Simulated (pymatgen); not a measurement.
# EuMn₂P₂: X-ray powder diffraction

EuMn₂P₂, trigonal, space group P3̄m1 (No. 164), with a = 4.143 Å and c = 7.034 Å. The X-ray powder pattern was calculated from the crystal structure from 5° to 75° for Cu Kα₁ radiation (1.5406 Å) (kinematic theory, neutral, spherical atoms, the atoms at rest). Lines under 0.5 % of the strongest are left out.

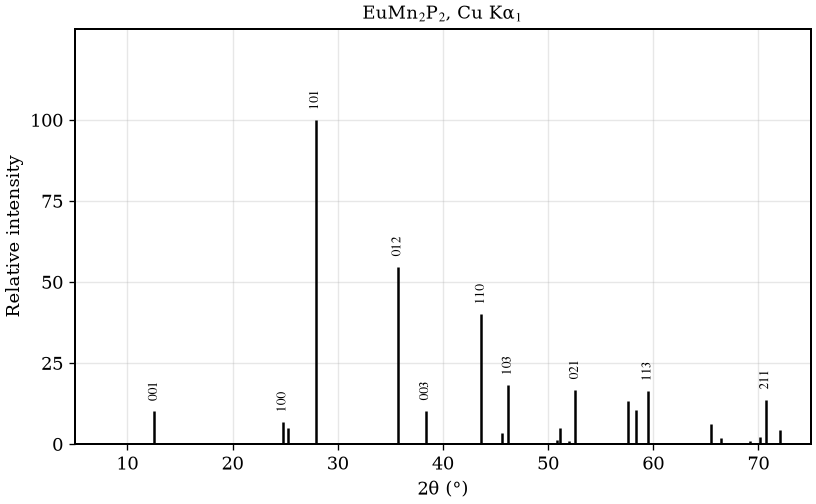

(101) dominates at 2θ = 27.89° (d = 3.196 Å). The next strongest, (012) at 35.72°, reaches 55 % of it. The lines (001), (002) and (003) are orders of reflection by the same planes, stacked along the long c axis. Beyond 47° no line exceeds 17 %; atomic scattering factors for X-rays fall with angle.

The nine strongest lines:

| 2θ (°) | d (Å) | hkl | planes | relative intensity |
| --- | --- | --- | --- | --- |
| 27.89 | 3.196 | 101 | 12 | 100 |
| 35.72 | 2.512 | 012 | 12 | 55 |
| 43.66 | 2.071 | 110 | 6 | 40 |
| 46.21 | 1.963 | 103 | 12 | 18 |
| 52.61 | 1.738 | 021 | 12 | 17 |
| 57.63 | 1.598 | 202 | 12 | 13 |
| 58.39 | 1.579 | 014 | 12 | 10 |
| 59.50 | 1.552 | 113 | 12 | 16 |
| 70.69 | 1.332 | 211 | 24 | 14 |

Measured cost: 1.2 s on 1 thread of Arm Neoverse V2, shared host (pymatgen, X-ray powder pattern, EuMn2P2).
